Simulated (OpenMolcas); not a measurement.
Mn⁴⁺: multiconfigurational calculation

Mn⁴⁺, among 6 point charges of −1 e at 1.55 Å, trigonal prism (D3h), axial distortion 1.12, whose field is part of the energies. Computed at this level: state-averaged SS-CASPT2, IPEA shift 0.25, imaginary shift 0.1 hartree, closed shells 3s 3p correlated, active space 3 electrons in the shell 3d, basis ANO-RCC-VTZP, DKH2 scalar Hamiltonian, spin-orbit coupling by RASSI with atomic mean-field integrals (OpenMolcas).

## Input
```
&GATEWAY
Coord
1

Mn 0.0 0.0 0.0
Basis=ANO-RCC-VTZP
Group=NoSym
NoMove
AngMom=0.0 0.0 0.0
AMFI
XField
6 Angstrom 0
1.269562 0.000000 0.889221 -1.000000
-0.634781 1.099473 0.889221 -1.000000
-0.634781 -1.099473 0.889221 -1.000000
1.269562 0.000000 -0.889221 -1.000000
-0.634781 1.099473 -0.889221 -1.000000
-0.634781 -1.099473 -0.889221 -1.000000
&SEWARD
&RASSCF
FileOrb=start.orb
Symmetry=1
Spin=4
nActEl=3 0 0
Inactive=9
Ras2=5
CIRoot=10 10 1
SDav=10
CIMx=300
Iter=120 100
PrWF=0.3
OrbListing=Nothing
MaxOrb=0
>>> COPY $Project.JobIph JOB001
&RASSCF
FileOrb=start.orb
Symmetry=1
Spin=2
nActEl=3 0 0
Inactive=9
Ras2=5
CIRoot=40 40 1
SDav=40
CIMx=300
Iter=120 100
PrWF=0.3
OrbListing=Nothing
MaxOrb=0
>>> COPY $Project.JobIph JOB002
&RASSI
NrOfJobIphs=2 10 40
1 2 3 4 5 6 7 8 9 10
1 2 3 4 5 6 7 8 9 10 11 12 13 14 15 16 17 18 19 20 21 22 23 24 25 26 27
28 29 30 31 32 33 34 35 36 37 38 39 40
IphNames
JOB001
JOB002
EJob
SpinOrbit
DIPRint=1.0
SOCoupling=1000.0
Subsets=2
Property=9
'ANGMOM' 1 'ANGMOM' 2 'ANGMOM' 3 'MLTPL  1' 1 'MLTPL  1' 2 'MLTPL  1' 3
'AMFI' 1 'AMFI' 2 'AMFI' 3
SOProperty=3
'ANGMOM' 1 'ANGMOM' 2 'ANGMOM' 3
>>> COPY JOB001 $Project.JobIph
&CASPT2
Multistate=10 1 2 3 4 5 6 7 8 9 10
NoMult
Frozen=5
IPEA=0.25
Imaginary=0.1
MaxIter=60
WThr=0.0 0.3 0.05
PrWF=0.5
NoMix
>>> COPY JOB002 $Project.JobIph
&CASPT2
Multistate=40 1 2 3 4 5 6 7 8 9 10 11 12 13 14 15 16 17 18 19 20 21 22
23 24 25 26 27 28 29 30 31 32 33 34 35 36 37 38 39 40
NoMult
Frozen=5
IPEA=0.25
Imaginary=0.1
MaxIter=60
WThr=0.0 0.3 0.05
PrWF=0.5
NoMix
```

The file start.orb holds starting orbitals from an earlier step. A driver script formed the levels outside the program, from RASSI's spin-orbit matrix and the CASPT2 energies (for multi-state variants, the effective Hamiltonian), averaged over the components of each term or state. The log and the time are those of the CASPT2 step.

Hardware: 1 thread of Arm Neoverse V2, 24 GiB of memory available, shared host.

Command:
```bash
OMP_NUM_THREADS=1 MOLCAS_MEM=1689 MOLCAS_PROJECT=a pymolcas a.inp > a.log  # once for each step of the input, in one work folder
```

## The program's output (extracts)
```
--- CASPT2 ---
Orbital specifications:
      -----------------------

      Symmetry species                           1
                                                 a
      Frozen orbitals                            5
      Inactive orbitals                          4
      Active orbitals                            5
      Secondary orbitals                        45
      Deleted orbitals                           0
      Number of basis functions                 59
Type of calculation                        SS-CASPT2
      Fock operator                              state-specific
      IPEA shift                                 0.25
      Real shift                                 0.00
      Imaginary shift                            0.10
      The input orbitals will be transformed to quasi-canonical
Reference energy:       -1161.7657628104
      E2 (Non-variational):      -0.3268625584
      Shift correction:          -0.0000574167
      E2 (Variational):          -0.3269199750
      Total energy:           -1162.0926827855
      Residual norm:              0.0000008071
      Reference weight:           0.96192
      Contributions to the CASPT2 correlation energy
      Active & Virtual Only:         -0.0194979635
      One Inactive Excited:          -0.1501038034
      Two Inactive Excited:          -0.1572607915
Reference energy:       -1161.7617389107
      E2 (Non-variational):      -0.3287743156
      Shift correction:          -0.0000599344
      E2 (Variational):          -0.3288342500
      Total energy:           -1162.0905731606
      Residual norm:              0.0000001467
      Reference weight:           0.96132
      Contributions to the CASPT2 correlation energy
      Active & Virtual Only:         -0.0197415078
      One Inactive Excited:          -0.1510079827
      Two Inactive Excited:          -0.1580248251
::    CASPT2 Root  1     Total energy:  -1162.09268279
::    CASPT2 Root  2     Total energy:  -1162.09057316
::    CASPT2 Root  3     Total energy:  -1162.09055215
::    CASPT2 Root  4     Total energy:  -1162.08742187
::    CASPT2 Root  5     Total energy:  -1162.08742196
::    CASPT2 Root  6     Total energy:  -1162.07219610
::    CASPT2 Root  7     Total energy:  -1162.07288081
::    CASPT2 Root  8     Total energy:  -1162.00870026
::    CASPT2 Root  9     Total energy:  -1162.00890032
::    CASPT2 Root 10     Total energy:  -1162.00890046
--- CASPT2 ---
Orbital specifications:
      -----------------------

      Symmetry species                           1
                                                 a
      Frozen orbitals                            5
      Inactive orbitals                          4
      Active orbitals                            5
      Secondary orbitals                        45
      Deleted orbitals                           0
      Number of basis functions                 59
Type of calculation                        SS-CASPT2
      Fock operator                              state-specific
      IPEA shift                                 0.25
      Real shift                                 0.00
      Imaginary shift                            0.10
      The input orbitals will be transformed to quasi-canonical
Reference energy:       -1161.6709649279
      E2 (Non-variational):      -0.3375179795
      Shift correction:          -0.0000673844
      E2 (Variational):          -0.3375853638
      Total energy:           -1162.0085502917
      Residual norm:              0.0000003213
      Reference weight:           0.95978
      Contributions to the CASPT2 correlation energy
      Active & Virtual Only:         -0.0253301078
      One Inactive Excited:          -0.1530519335
      Two Inactive Excited:          -0.1591359382
Reference energy:       -1161.6709649275
      E2 (Non-variational):      -0.3375359969
      Shift correction:          -0.0000678320
      E2 (Variational):          -0.3376038289
      Total energy:           -1162.0085687564
      Residual norm:              0.0000003289
      Reference weight:           0.95977
      Contributions to the CASPT2 correlation energy
      Active & Virtual Only:         -0.0253482434
      One Inactive Excited:          -0.1530524686
      Two Inactive Excited:          -0.1591352850
::    CASPT2 Root  1     Total energy:  -1162.00855029
::    CASPT2 Root  2     Total energy:  -1162.00856876
::    CASPT2 Root  3     Total energy:  -1162.00779390
::    CASPT2 Root  4     Total energy:  -1162.00774618
::    CASPT2 Root  5     Total energy:  -1162.00535205
::    CASPT2 Root  6     Total energy:  -1162.00553555
::    CASPT2 Root  7     Total energy:  -1162.00555664
::    CASPT2 Root  8     Total energy:  -1162.00555652
::    CASPT2 Root  9     Total energy:  -1162.00549155
::    CASPT2 Root 10     Total energy:  -1161.98340679
::    CASPT2 Root 11     Total energy:  -1161.98129616
::    CASPT2 Root 12     Total energy:  -1161.98129602
::    CASPT2 Root 13     Total energy:  -1161.97574253
::    CASPT2 Root 14     Total energy:  -1161.97572451
::    CASPT2 Root 15     Total energy:  -1161.97371214
::    CASPT2 Root 16     Total energy:  -1161.97372609
::    CASPT2 Root 17     Total energy:  -1161.97203258
::    CASPT2 Root 18     Total energy:  -1161.97212443
::    CASPT2 Root 19     Total energy:  -1161.96780135
::    CASPT2 Root 20     Total energy:  -1161.96780059
::    CASPT2 Root 21     Total energy:  -1161.97392445
::    CASPT2 Root 22     Total energy:  -1161.97392425
::    CASPT2 Root 23     Total energy:  -1161.96702070
::    CASPT2 Root 24     Total energy:  -1161.97452167
::    CASPT2 Root 25     Total energy:  -1161.96928239
::    CASPT2 Root 26     Total energy:  -1161.96916551
::    CASPT2 Root 27     Total energy:  -1161.96678282
::    CASPT2 Root 28     Total energy:  -1161.96678258
::    CASPT2 Root 29     Total energy:  -1161.90110563
::    CASPT2 Root 30     Total energy:  -1161.90062574
```

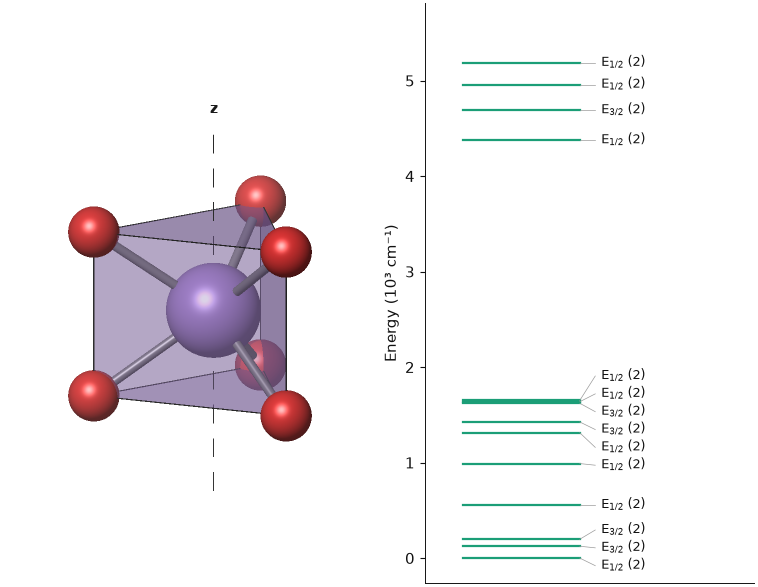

**Figure 1.** Mn⁴⁺ (3d³) among 6 point charges of −1 e at 1.55 Å, arranged as: trigonal prism (D3h), axial distortion 1.12, with its levels. Labels give the representation in O, Td, D4 or D3 as the site allows (double group for half-integer spin) where it could be assigned and, in brackets, the degeneracy; spin-free states, where drawn, share the zero of the spin-orbit levels. The ground level is E₁/₂, a Kramers doublet, 100 % from states of spin multiplicity 4. Its principal g values are 1.84, 1.84 and 1.97. The next level lies at 124 cm⁻¹ (E₃/₂).

## Summary

```
                                 quantity                value
                                  outcome            converged
      energy of the lowest spin-free term  −1162.09268 hartree
    energy of the lowest spin-orbit level  −1162.09425 hartree
                CASPT2 correlation energy      −0.3269 hartree
largest spread among components of a term           150.3 cm⁻¹
                  lowest reference weight                0.954
                                wall time                9.8 s
```

## Notes

The components of ⁴E, which symmetry makes degenerate, are split by 150 cm⁻¹ in CASPT2. This is an artefact; the levels of such states rest on averages and are uncertain by about as much. To bear in mind: point charges lack covalency, field too small at true ligand charges.
